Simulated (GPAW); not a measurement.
**Second-order optical response of CdS (Greenockite)**

Aim: the second-order susceptibility of CdS (Greenockite), which has no centre of inversion. The cell comes from an older database entry, whose edges can differ from later determinations, mostly by under a per cent.

Main program and level: GPAW 26.7.0; DFT, LDA, plane-wave PAW (GPAW data sets), scalar-relativistic, independent-particle second-harmonic generation.

The database entry behind the starting cell differs from later determinations by our own check (about 0.35 % long), so it need not match the best structure at ambient conditions.

## (1) The structure

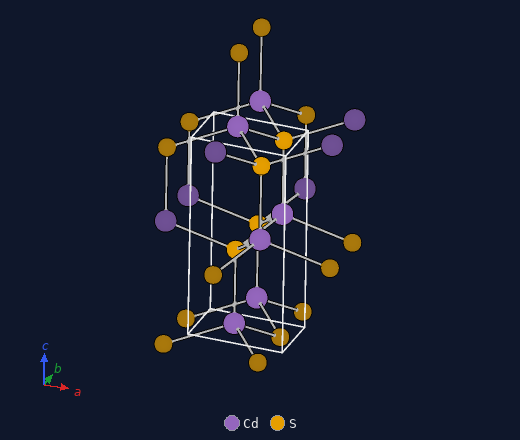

The starting structure, seen slightly off an axis (cadmium purple, sulfur orange). 1×2×1 cells are drawn. Some periodic images of atoms are drawn too.

## (2) Ground state

The self-consistent density comes first; it also tells whether there is a gap, which decides the occupations and the need for a Drude term.

This step: DFT, LDA, plane-wave PAW (GPAW data sets), scalar-relativistic, ground state (GPAW 26.7.0).

Contents of gs.py:

```python
from ase import Atoms
from ase.dft.bandgap import bandgap
from gpaw import GPAW, PW, FermiDirac

atoms = Atoms(['Cd', 'Cd', 'S', 'S'],
              cell=[[4.149999999997, 0.000000000000, 0.000000000000],
                    [-2.074999999998, 3.594005425703, 0.000000000000],
                    [0.000000000000, 0.000000000000, 6.737000000000]],
              scaled_positions=[[0.666666666667, 0.333333333333, 0.500000000000],
                                [0.333333333333, 0.666666666667, 0.000000000000],
                                [0.666666666667, 0.333333333333, 0.875000000000],
                                [0.333333333333, 0.666666666667, 0.375000000000]],
              pbc=[True, True, True])
atoms.calc = GPAW(mode=PW(500), xc='LDA', kpts={'size': (6, 6, 4), 'gamma': True},
                  occupations=FermiDirac(0.05), maxiter=150, txt='gs.txt')
print('energy (eV)', atoms.get_potential_energy())
print('Fermi level (eV)', atoms.calc.get_fermi_level())
print('valence electrons', atoms.calc.get_number_of_electrons())
print('gap (eV)', bandgap(atoms.calc, output=None)[0])
print('direct gap (eV)', bandgap(atoms.calc, direct=True, output=None)[0])
atoms.calc.write('gs.gpw')
```

Command:

```console
$ OMP_NUM_THREADS=1 python gs.py
```

Numbers of over 12 decimals in the logs are rounded to 6 here.

What it wrote:

```text
__  _  _
 | _ |_)|_||  |
 |__||  | ||/\| - 26.7.0

Versions:
  Python: 3.12.14
  ASE:    3.29.0
  Numpy:  2.5.5
  Scipy:  1.18.1
  Libxc:  7.0.0

Input parameters:
  mode=PW(ecut=500.0),
  kpts=MonkhorstPack(size=(6, 6, 4), gamma=True),
  maxiter=150,
  occupations=Occupations(name='fermi-dirac', width=0.05, fixmagmom=False),
  xc=XC(name='LDA')

Diagonalizing LCAO Hamiltonian
Converting LCAO to pw mode

            S

[...]
|         10 |        -3.960 |     2.000 |
|         11 |        -3.625 |     2.000 |
[...]
|         24 |        10.551 |     0.000 |
|         25 |        10.590 |     0.000 |

Gap: 0.894 eV
Transition (v -> c):
  (s=0, k=0, n=17, [0.00, 0.00, 0.00]) -> (s=0, k=0, n=18, [0.00, 0.00, 0.00])
No difference between direct/indirect transitions

--- standard output ---
energy (eV) -15.177318
Fermi level (eV) 3.663887
valence electrons 36.0
gap (eV) 0.894334
direct gap (eV) 0.894334
[key lines of the parts left out:]
Converged in 8 steps
Free energy:     -15.177320
dipole moment: (-0.000005, -0.000019, -19.087776)  # |e|*Ang
```

Elapsed: 23 s, on 1 thread of Arm Neoverse V2, shared host; peak memory 0.18 GiB.

Numbers from this step:

* energy: -15.18 eV
* Fermi energy: 3.664 eV
* gap on the k-mesh: 0.8943 eV
* direct gap on the mesh: 0.8943 eV
* electrons: 36

There is a gap, 0.89 eV on this mesh (points off the mesh can give less).

## (3) Momentum matrix elements

First the matrix elements, on the mesh without point-group folding.

This step: DFT, LDA, plane-wave PAW (GPAW data sets), scalar-relativistic, bands at fixed density, momentum matrix elements (GPAW 26.7.0).

Contents of nlo.py:

```python
from ase.dft.bandgap import bandgap
from gpaw import GPAW, FermiDirac
from gpaw.nlopt.matrixel import make_nlodata

calc = GPAW('gs.gpw').fixed_density(kpts={'size': (6, 6, 4), 'gamma': False}, nbands=40, convergence={'bands': 34},
                                    occupations=FermiDirac(0.001), symmetry={'point_group': False, 'time_reversal': True}, txt='nlo.txt')
print('gap (eV)', bandgap(calc, output=None)[0])
print('direct gap (eV)', bandgap(calc, direct=True, output=None)[0])
print('top band over the Fermi level (eV)', min(calc.get_eigenvalues(kpt=k)[33] for k in range(len(calc.get_ibz_k_points()))) - calc.get_fermi_level())
calc.write('nlo.gpw', mode='all')
make_nlodata('nlo.gpw', ni=0, nf=34).write('mml.npz')
```

Command:

```console
$ OMP_NUM_THREADS=1 python nlo.py
```

What it wrote:

```text
Diagonalizing LCAO Hamiltonian
Converting LCAO to pw mode
convergence criteria:
- Maximum integral of absolute [eigenst]ate change: 4e-08 eV^2 / valence electron
maximum number of iterations: 150

SCF iterations
|iter     |      energy | eigst |  dens |
|iter:   1||             | +2.66 |       |
|iter:   2||             | +1.18 |       |
|iter:   3||             | +0.46 |       |
[...]
|iter:  13||             | -6.30 |       |
|iter:  14||             | -6.91 |       |
|iter:  15||             | -7.40c|       |
SCF steps: 15
  __  _  _
 | _ |_)|_||  |
[...]
Versions:
  Python: 3.12.14
  ASE:    3.29.0
  Numpy:  2.5.5
  Scipy:  1.18.1
  Libxc:  7.0.0

Input parameters:
  mode=PW(ecut=500.0),
  convergence={'bands': 34},
  gpts=array([24, 24, 35]),
  kpts=MonkhorstPack(size=(6, 6, 4), gamma=False),
  maxiter=150,
  nbands=40,
  occupations=Occupations(name='fermi-dirac', width=0.001, fixmagmom=False),
  parallel={},
  symmetry=Symmetry(point_group=False),
  xc=XC(name='LDA')

--- standard output ---
gap (eV) 1.701411
direct gap (eV) 1.701411
top band over the Fermi level (eV) 12.871755
At least 0.01 GB of memory is required on master.
Calculating momentum matrix elements for spin channel 0.
8.730886s |----------------------------------------| Time: 4.372s
```

Wall time 2.9 min (1 thread); peak memory 0.33 GiB.

This step gave:

```
direct gap on the mesh : 1.701 eV
```

## (4) Second-harmonic generation

The second-order response, which needs sums over three bands.

This step: DFT, LDA, plane-wave PAW (GPAW data sets), scalar-relativistic, independent-particle second-harmonic generation (GPAW 26.7.0).

Contents of shg.py:

```python
import numpy as np
from gpaw.mpi import world
from gpaw.nlopt.basic import NLOData
from gpaw.nlopt.shg import get_shg

nlodata = NLOData.load('mml.npz', comm=world)
w = np.linspace(0.05, 6, 121)
for pol in ['xxz', 'zxx', 'zzz']:
    x = get_shg(nlodata, freqs=w, eta=0.1, pol=pol, eshift=0, gauge='lg', out_name=f'shg_{pol}.npy')
    np.savetxt(f'shg_{pol}.txt', np.c_[w, x[1].real * 1e12, x[1].imag * 1e12], fmt='%.5g', header='eV, Re and Im chi(2) in pm/V')
```

Command:

```console
$ OMP_NUM_THREADS=1 python shg.py
```

What it wrote:

```text

--- standard output ---
Calculating SHG spectrum (in 1 cores).
Calculation in the lg gauge for element xxz.
At least 22.86 MB of memory is required.
24.977160s |----------------------------------------| Time: 12.501s

Calculating SHG spectrum (in 1 cores).
Calculation in the lg gauge for element zxx.
At least 22.86 MB of memory is required.
24.974619s |----------------------------------------| Time: 12.503s

Calculating SHG spectrum (in 1 cores).
Calculation in the lg gauge for element zzz.
At least 22.86 MB of memory is required.
24.827076s |----------------------------------------| Time: 12.462s
```

It took 38 s on 1 thread; peak memory 0.1 GiB.

Numbers from this step:

| Item | Value |
| --- | --- |
| largest chi(2) component at low energy | 69.72 pm/V |
| largest chi(2) at a resonance | 508.9 pm/V |

Sum at mesh points, not converged in k. |χ(2)(−2ω;ω,ω)| against pump photon energy:

```tsv
pump photon energy (eV)	xxz (pm/V)	zxx (pm/V)	zzz (pm/V)
0.5	42.6	39.2	85.5
1.0	36.3	81.4	67.1
1.5	59.8	60.4	83.1
2.0	61.9	63.3	281
2.5	59.2	84.9	194
3.0	93.8	92.1	461
3.5	148	163	272
4.0	167	103	301
4.5	178	12.7	221
5.0	36.8	68.2	20.9
5.5	26.8	19.0	33.0
6.0	24.0	71.2	16.6
```

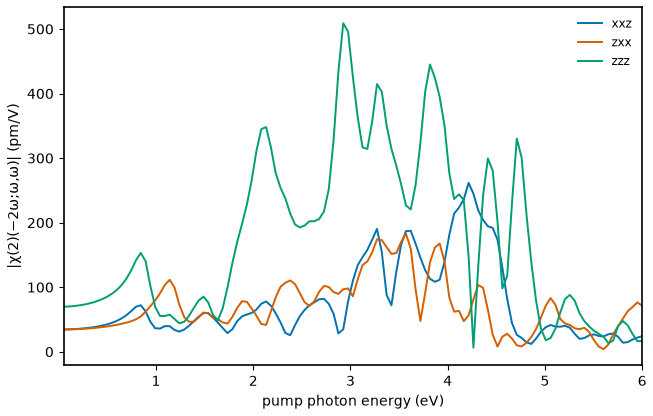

|χ(2)(−2ω;ω,ω)| against pump photon energy.

## (5) Shift current

The shift current is the intrinsic part of the bulk photovoltaic effect.

This step: DFT, LDA, plane-wave PAW (GPAW data sets), scalar-relativistic, independent-particle shift current (GPAW 26.7.0).

Contents of shift.py:

```python
import numpy as np
from gpaw.mpi import world
from gpaw.nlopt.basic import NLOData
from gpaw.nlopt.shift import get_shift

nlodata = NLOData.load('mml.npz', comm=world)
w = np.linspace(0.0, 8, 121)
for pol in ['xxz', 'zxx', 'zzz']:
    x = get_shift(nlodata, freqs=w, eta=0.2, pol=pol, eshift=0, Etol=0.01, out_name=f'shift_{pol}.npy')
    np.savetxt(f'shift_{pol}.txt', np.c_[w, x[1].real * 1e6], fmt='%.5g', header='eV, sigma in uA/V^2')
```

Command:

```console
$ OMP_NUM_THREADS=1 python shift.py
```

What it wrote:

```text

--- standard output ---
Calculating shift current (in 1 cores).
Calculation for element xxz.
At least 22.86 MB of memory is required.
0.485184s |----------------------------------------| Time: 0.225s

Calculating shift current (in 1 cores).
Calculation for element zxx.
At least 22.86 MB of memory is required.
0.468945s |----------------------------------------| Time: 0.225s

Calculating shift current (in 1 cores).
Calculation for element zzz.
At least 22.86 MB of memory is required.
0.427935s |----------------------------------------| Time: 0.211s
```

The job ended after 1.3 s (1 thread; peak memory 0.1 GiB).

Numbers from this step:

| Quantity | Value |
| --- | --- |
| largest shift conductivity in size | 45.59 uA/V² |

Sum at mesh points, not converged in k. Table of shift-current conductivity by photon energy; values in uA/V²:

```tsv
photon energy (eV)	xxz	zxx	zzz
0	0	0	0
1	0.0348	0.185	-0.402
2	-0.0871	1.18	-2.43
3	4.91	1.28	0.364
4	-7.95	2.78	-13.7
5	1.37	5.62	-19.3
6	6.60	2.21	-35.4
7	0.378	12.3	-16.0
8	10.4	6.04	-10.3
```

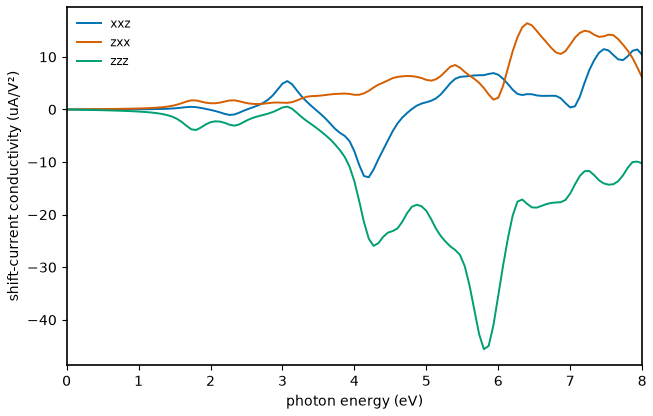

Shift-current conductivity against photon energy.

## (6) Scissors in SHG of 1 eV

The gap is opened by hand; the transitions move up and the static response falls.

This step: DFT, LDA, plane-wave PAW (GPAW data sets), scalar-relativistic, independent-particle second-harmonic generation (GPAW 26.7.0).

Contents of shg.py:

```python
import numpy as np
from gpaw.mpi import world
from gpaw.nlopt.basic import NLOData
from gpaw.nlopt.shg import get_shg

nlodata = NLOData.load('mml.npz', comm=world)
w = np.linspace(0.05, 6, 121)
for pol in ['xxz', 'zxx']:
    x = get_shg(nlodata, freqs=w, eta=0.15, pol=pol, eshift=1, gauge='lg', out_name=f'shg_{pol}.npy')
    np.savetxt(f'shg_{pol}.txt', np.c_[w, x[1].real * 1e12, x[1].imag * 1e12], fmt='%.5g', header='eV, Re and Im chi(2) in pm/V')
```

Command:

```console
$ OMP_NUM_THREADS=1 python shg.py
```

What it wrote:

```text

--- standard output ---
Calculating SHG spectrum (in 1 cores).
Calculation in the lg gauge for element xxz.
At least 22.86 MB of memory is required.
25.132977s |----------------------------------------| Time: 12.532s

Calculating SHG spectrum (in 1 cores).
Calculation in the lg gauge for element zxx.
At least 22.86 MB of memory is required.
25.024366s |----------------------------------------| Time: 12.530s
```

Wall time 26 s (1 thread); peak memory 0.1 GiB.

This step gave:

- largest chi(2) component at low energy: 20.24 pm/V
- largest chi(2) at a resonance: 117.4 pm/V

Sum at mesh points, not converged in k. Table of |χ(2)(−2ω;ω,ω)| by pump photon energy:

```tsv
pump photon energy (eV)	xxz (pm/V)	zxx (pm/V)
0.5	20.6	21.7
1.0	28.2	27.6
1.5	30.5	50.1
2.0	44.3	48.8
2.5	48.2	50.2
3.0	48.3	69.4
3.5	62.0	86.2
4.0	72.7	96.0
4.5	105	73.2
5.0	96.7	29.3
5.5	5.22	19.4
6.0	31.6	24.0
```

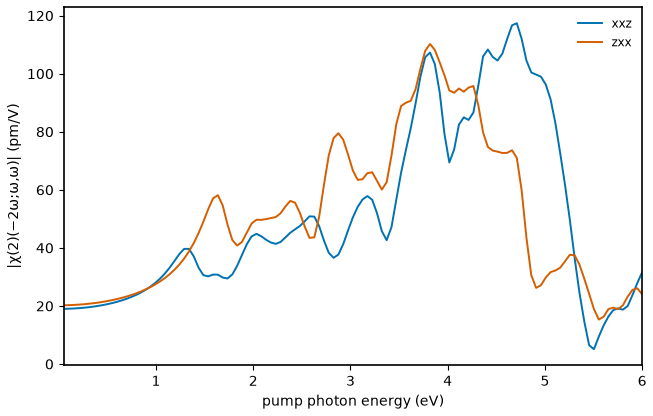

|χ(2)(−2ω;ω,ω)| against pump photon energy.

The low-energy χ(2) zxx goes from 34.5 to 20.2 pm/V, at about the same cost with the bands' step included (this step alone took 26 s, against 38 s).

## (7) What came out

```
largest chi(2) component at low energy (second-harmonic generation, zzz) : 69.7 pm/V
largest shift conductivity in size (shift current)                       : 45.6 uA/V²
largest chi(2) component at low energy (scissors in SHG of 1 eV, zxx)    : 20.2 pm/V
```

**Reading.** χ(2) at low energy, read on the largest component that both runs hold, moves in “scissors in SHG of 1 eV” (-41 %). The largest component at low energy is 69.7 pm/V; the highest resonance of the components run reaches 509 pm/V on the program's fine grid, a height that hangs on mesh and broadening. Heights and fine structure depend on the k-mesh and the broadening typed. These are independent-particle sums without local fields or excitons; the scissors shift is typed, and χ(2) falls as the gap grows. Second-order sums converge slowly in k, and this mesh is coarse, so single components can be off by a large factor.

[Machine, clock and banner lines and Python warnings are left out of the logs.]

[Logs are printed without paths, hosts, clocks, repeated set-up lines and the standing remarks that a program may print on its own settings, such as how far it seeks lower states.]

[Hosts, paths, dates, database ids (printed as entryN), source tags and the programs' standing remarks are cut or masked in the printed files.]
